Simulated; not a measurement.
# AlFH₂S₂: single points with varied inputs

How do the results and run time of AlFH₂S₂ respond when the settings are drawn wide?

Program: an electronic-structure code, Gaussian basis. Level of theory: the settings change from run to run. These are calculated values, not measurements.

## Step 1: The geometry

The structure was relaxed beforehand with PBE0-D4 in a triple-zeta def2 set.

SMILES `[F][Al]([SH])[SH]`, 6 atoms, charge 0, spin multiplicity 1.

Atoms are counted from 1 here; the program's logs count them from 0.

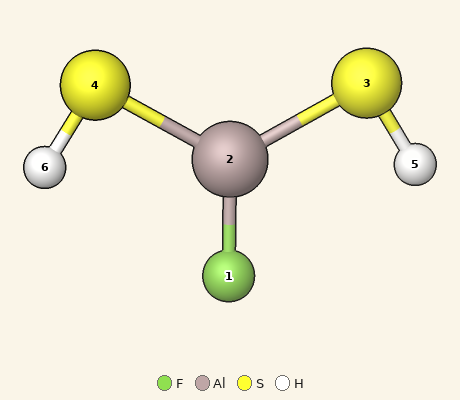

The geometry (fluorine green, aluminium light grey, sulfur yellow, hydrogen white); atoms are numbered from 1 in the order of the file.

## Step 2: wB97/6-31++G**

Options: atoms shaken by 0.08 Å.

in.yaml

```yaml
crystal:
  periodic: [false, false, false]
  atoms:
    - {symbol: F, position_ang: [-0.823141, -1.515948, -0.686998]}
    - {symbol: Al, position_ang: [0.001620, 0.005240, 0.068498]}
    - {symbol: S, position_ang: [2.210973, -0.114440, 0.176317]}
    - {symbol: S, position_ang: [-1.090110, 1.742535, 0.471189]}
    - {symbol: H, position_ang: [2.429671, -1.298807, -0.221748]}
    - {symbol: H, position_ang: [-2.326515, 0.954562, 0.009746]}
basis:
  gaussian: {orbitals: "6-31++G**"}
hamiltonian: {xc: {name: wB97}}
```

Run with:

```
$ dft run in.yaml --threads 4 --pin off --events-out ev --progress --plain --max-ram 10444MiB
```

The log of the run:

```text
Functional definition: wB97
  name "wB97"
  cite "Chai & Head-Gordon, J. Chem. Phys. 128, 084106 (2008) doi:10.1063/1.2834918"
  cite "Becke, J. Chem. Phys. 107, 8554 (1997) doi:10.1063/1.475007"
  parameter omega = 0.4/bohr
  parameter cx1 = 1.13116
  parameter cx2 = -2.74915
  parameter cx3 = 12.0900
  parameter cx4 = -5.71642
  parameter css1 = -2.55352
  parameter css2 = 11.8926
  parameter css3 = -26.9452
  parameter css4 = 17.0927
  parameter cos1 = 3.99051
  parameter cos2 = -17.0066
  parameter cos3 = 1.07292
  parameter cos4 = 8.88211
  # The coefficients of nought are those of the uniform gas.
  exchange = spin_sum(e_x_unif_sr(omega)*poly(b97_u_x, 1, cx1, cx2, cx3, cx4)) + exact_x_lr(omega)
  correlation = spin_sum(e_c_pw_same_spin*poly(b97_u_same, 1, css1, css2, css3, css4))
      + integral(e_c_pw_opposite_spin*poly(b97_u_opposite, 1, cos1, cos2, cos3, cos4))
993 factors; their error is unknown
325 factors; integrals over basis functions are off by at most 3.6e-5 eV
mean field evaluation 1: about -31015.3135 eV, gradient 4.0e1 eV
mean field evaluation 2: about -31014.6582 eV, gradient 5.3e1 eV
mean field evaluation 4: about -31018.6614 eV, gradient 1.4e0 eV
mean field evaluation 8: about -31018.6029 eV, gradient 1.9e-1 eV
mean field evaluation 16: about -31018.6029 eV, gradient 4.6e-5 eV
mean field -31018.60293220 eV, -1139.9126325942 hartree, gradient 4.6e-5 eV, S^2 0.000000; 0 other end points of the search recorded, 0 dependent functions left out
reference -31018.60291476 eV, -1139.9126319532 hartree; 28, 28 occupied and 72, 72 virtual orbitals, 993 factors
Total energy: -31018.60291476 eV, -1139.9126319532 hartree
```

Wall time 2.4 s (4 threads of Arm Neoverse V1, shared host).

## Step 3: revPBE/def2-mTZVP

This run has multiplicity 3, atoms shaken by 0.03 Å, a point charge of 2.00 e beside it, D3(BJ) with three-body dispersion.

in.yaml

```yaml
crystal:
  periodic: [false, false, false]
  atoms:
    - {symbol: F, position_ang: [-0.734831, -1.357240, -0.630829]}
    - {symbol: Al, position_ang: [0.005015, -0.017569, -0.038905]}
    - {symbol: S, position_ang: [2.148444, -0.118276, 0.263655]}
    - {symbol: S, position_ang: [-1.147577, 1.680676, 0.482399]}
    - {symbol: H, position_ang: [2.223323, -1.344155, -0.173796]}
    - {symbol: H, position_ang: [-2.300778, 1.094551, 0.075768]}
basis:
  gaussian: {orbitals: def2-mTZVP, point_charges: [{charge: 2.00, position_ang: [5.973, 0.080, -0.700]}]}
magnetization: {spin_polarized: true, initial_magnetization: 2}
hamiltonian: {xc: {name: revPBE}, dispersion: d3bjatm}
output: {forces: true}
```

Same command.

The log of the run:

```text
Functional definition: revPBE
  name "revPBE"
  cite "Zhang & Yang, Phys. Rev. Lett. 80, 890 (1998) doi:10.1103/PhysRevLett.80.890"
  cite "Perdew, Burke & Ernzerhof, Phys. Rev. Lett. 77, 3865 (1996) doi:10.1103/PhysRevLett.77.3865"
  parameter kappa = 1.245
  parameter beta = 0.06672455060314922
  exchange = pbe_x(kappa = kappa, mu = beta*pi^2/3)
  correlation = pbe_c(beta = beta)
914 factors; their error is unknown
mean field evaluation 1: about -31002.7605 eV, gradient 3.8e1 eV
mean field evaluation 2: about -30887.6859 eV, gradient 1.3e2 eV
mean field evaluation 4: about -31003.7274 eV, gradient 2.7e1 eV
mean field evaluation 8: about -31012.4289 eV, gradient 8.3e-1 eV
mean field evaluation 16: about -31012.3970 eV, gradient 7.1e-3 eV
mean field evaluation 32: about -31008.1897 eV, gradient 2.4e1 eV
mean field evaluation 64: about -31011.2637 eV, gradient 2.9e0 eV
mean field -31012.39703174 eV, -1139.6845699589 hartree, gradient 1.3e-5 eV, S^2 2.003279; 6 other end points of the search recorded, 0 dependent functions left out
the calculation of the forces begins
reference -31012.39708079 eV, -1139.6845717612 hartree; 29, 27 occupied and 62, 64 virtual orbitals, 914 factors
Total energy: -31012.71520710 eV, -1139.6962626875 hartree
Atom 0 at    -0.734831    -1.357240    -0.630829 Å, force    -0.695724    -1.031044    -0.210577 eV/Å
Atom 1 at     0.005015    -0.017569    -0.038905 Å, force    -0.116927    -1.859435    -1.508735 eV/Å
Atom 2 at     2.148444    -0.118276     0.263655 Å, force     4.340705     1.542997     0.818049 eV/Å
Atom 3 at    -1.147577     1.680676     0.482399 Å, force    -1.902698     3.206303     1.269347 eV/Å
Atom 4 at     2.223323    -1.344155    -0.173796 Å, force    -0.121687    -1.739172    -0.548278 eV/Å
Atom 5 at    -2.300778     1.094551     0.075768 Å, force    -0.573582    -0.108048    -0.120071 eV/Å
Dipole moment:    -1.601751     0.538651     0.273031 e Å
```

It took 5 s on 4 threads of Arm Neoverse V1, shared host.

Largest force 4.679 eV/Å, dipole 8.22 D, ⟨S²⟩ 2.003.

## Step 4: wPBEh/6-31G

This run has coordinates scaled by 1.25.

in.yaml

```yaml
crystal:
  periodic: [false, false, false]
  atoms:
    - {symbol: F, position_ang: [-0.959802, -1.727110, -0.790786]}
    - {symbol: Al, position_ang: [-0.018675, -0.061893, -0.031769]}
    - {symbol: S, position_ang: [2.660705, -0.108278, 0.343785]}
    - {symbol: S, position_ang: [-1.484759, 2.131110, 0.571186]}
    - {symbol: H, position_ang: [2.759745, -1.683074, -0.238812]}
    - {symbol: H, position_ang: [-2.904589, 1.369244, 0.088645]}
basis:
  gaussian: {orbitals: 6-31G}
hamiltonian: {xc: {name: wPBEh}}
output: {forces: true}
```

The command is unchanged.

The log of the run:

```text
Functional definition: wPBEh
  name "wPBEh"
  cite "Heyd, Scuseria & Ernzerhof, J. Chem. Phys. 118, 8207 (2003) doi:10.1063/1.1564060"
  cite "Krukau, Vydrov, Izmaylov & Scuseria, J. Chem. Phys. 125, 224106 (2006) doi:10.1063/1.2404663"
  cite "Heyd & Scuseria, J. Chem. Phys. 120, 7274 (2004) doi:10.1063/1.1668634"
  cite "Ernzerhof & Perdew, J. Chem. Phys. 109, 3313 (1998) doi:10.1063/1.476928"
  cite "Perdew, Burke & Ernzerhof, Phys. Rev. Lett. 77, 3865 (1996) doi:10.1103/PhysRevLett.77.3865"
  parent pbe
  parameter a = 0.25
  parameter omega = 0.11/bohr
  exchange = wpbe_x - a*pbe_x_sr(omega) + a*exact_x_sr(omega)
  correlation = pbe_c
557 factors; integrals over basis functions are off by at most 3.5e-4 eV
86 factors; integrals over basis functions are off by at most 4.1e-7 eV
mean field evaluation 1: about -30996.9760 eV, gradient 4.3e1 eV
mean field evaluation 2: about -30954.1360 eV, gradient 1.5e2 eV
mean field evaluation 4: about -31001.1950 eV, gradient 1.4e1 eV
mean field evaluation 8: about -31001.7938 eV, gradient 3.5e-1 eV
mean field evaluation 16: about -31001.7946 eV, gradient 5.9e-6 eV
mean field -31001.79462537 eV, -1139.2949387112 hartree, gradient 6.3e-6 eV, S^2 0.000000; 0 other end points of the search recorded, 0 dependent functions left out
the calculation of the forces begins
reference -31001.79466970 eV, -1139.2949403404 hartree; 28, 28 occupied and 24, 24 virtual orbitals, 557 factors
Total energy: -31001.79466970 eV, -1139.2949403404 hartree
Atom 0 at    -0.959802    -1.727110    -0.790786 Å, force     1.881035     3.328343     1.517067 eV/Å
Atom 1 at    -0.018675    -0.061893    -0.031769 Å, force    -0.756037    -1.337915    -0.609748 eV/Å
Atom 2 at     2.660705    -0.108278     0.343785 Å, force    -2.205334    -3.101940    -1.500184 eV/Å
Atom 3 at    -1.484759     2.131110     0.571186 Å, force    -1.519489    -3.487819    -1.503695 eV/Å
Atom 4 at     2.759745    -1.683074    -0.238812 Å, force    -0.203265     3.104047     1.147661 eV/Å
Atom 5 at    -2.904589     1.369244     0.088645 Å, force     2.803090     1.495284     0.948899 eV/Å
Dipole moment:    -0.039241    -0.069341    -0.031631 e Å
```

Run time: 0.9 s. Hardware: 4 threads of Arm Neoverse V1, shared host.

Largest force 4.113 eV/Å, dipole 0.41 D.

## Step 5: B3LYP5/aug-cc-pVDZ

This run has charge -1, multiplicity 2, atoms shaken by 0.03 Å.

in.yaml

```yaml
crystal:
  periodic: [false, false, false]
  atoms:
    - {symbol: F, position_ang: [-0.764927, -1.422124, -0.655325]}
    - {symbol: Al, position_ang: [-0.049782, -0.012783, -0.017444]}
    - {symbol: S, position_ang: [2.146752, -0.100409, 0.291563]}
    - {symbol: S, position_ang: [-1.160581, 1.742232, 0.476853]}
    - {symbol: H, position_ang: [2.196467, -1.325100, -0.173333]}
    - {symbol: H, position_ang: [-2.300718, 1.038256, 0.079315]}
basis:
  gaussian: {orbitals: aug-cc-pVDZ}
total_charge: -1
magnetization: {spin_polarized: true, initial_magnetization: 1}
hamiltonian: {xc: {name: B3LYP5}}
output: {forces: true}
```

Same command.

The log of the run:

```text
Functional definition: B3LYP5
  name "B3LYP5"
  cite "Stephens, Devlin, Chabalowski & Frisch, J. Phys. Chem. 98, 11623 (1994) doi:10.1021/j100096a001"
  cite "Becke, Phys. Rev. A 38, 3098 (1988) doi:10.1103/PhysRevA.38.3098"
  cite "Lee, Yang & Parr, Phys. Rev. B 37, 785 (1988) doi:10.1103/PhysRevB.37.785"
  cite "Vosko, Wilk & Nusair, Can. J. Phys. 58, 1200 (1980) doi:10.1139/p80-159"
  parameter a0 = 0.2
  parameter ax = 0.72
  parameter ac = 0.81
  exchange = (1 - a0 - ax)*slater_x + ax*b88_x + a0*exact_x
  correlation = (1 - ac)*vwn5_c + ac*lyp_c
1213 factors; integrals over basis functions are off by at most 8.5e-4 eV
mean field evaluation 1: about -31017.0989 eV, gradient 1.0e1 eV
mean field evaluation 2: about -31016.8485 eV, gradient 1.3e1 eV
mean field evaluation 4: about -31017.8428 eV, gradient 5.6e-1 eV
mean field evaluation 8: about -31017.8818 eV, gradient 3.8e-2 eV
mean field evaluation 16: about -31017.8819 eV, gradient 2.6e-4 eV
mean field evaluation 32: about -31017.8144 eV, gradient 1.2e0 eV
mean field -31017.88186743 eV, -1139.8861339526 hartree, gradient 4.0e-5 eV, S^2 0.750987; 10 other end points of the search recorded, 0 dependent functions left out
the calculation of the forces begins
reference -31017.88206280 eV, -1139.8861411324 hartree; 29, 28 occupied and 93, 94 virtual orbitals, 1213 factors
Total energy: -31017.88206280 eV, -1139.8861411324 hartree
Atom 0 at    -0.764927    -1.422124    -0.655325 Å, force    -0.111665    -0.116390    -0.047611 eV/Å
Atom 1 at    -0.049782    -0.012783    -0.017444 Å, force     0.474980    -1.244268    -0.433617 eV/Å
Atom 2 at     2.146752    -0.100409     0.291563 Å, force     0.591811     1.289499     0.598532 eV/Å
Atom 3 at    -1.160581     1.742232     0.476853 Å, force    -1.450889     0.938438     0.167566 eV/Å
Atom 4 at     2.196467    -1.325100    -0.173333 Å, force     0.098085    -1.329054    -0.498916 eV/Å
Atom 5 at    -2.300718     1.038256     0.079315 Å, force     0.397678     0.461774     0.214046 eV/Å
Dipole moment:     0.261443     0.063038     0.069656 e Å
```

Wall time 8.5 s (4 threads of Arm Neoverse V1, shared host); peak memory 0.57 GiB.

Largest force 1.736 eV/Å, ⟨S²⟩ 0.751.

(Continued in part 2 of 2.)
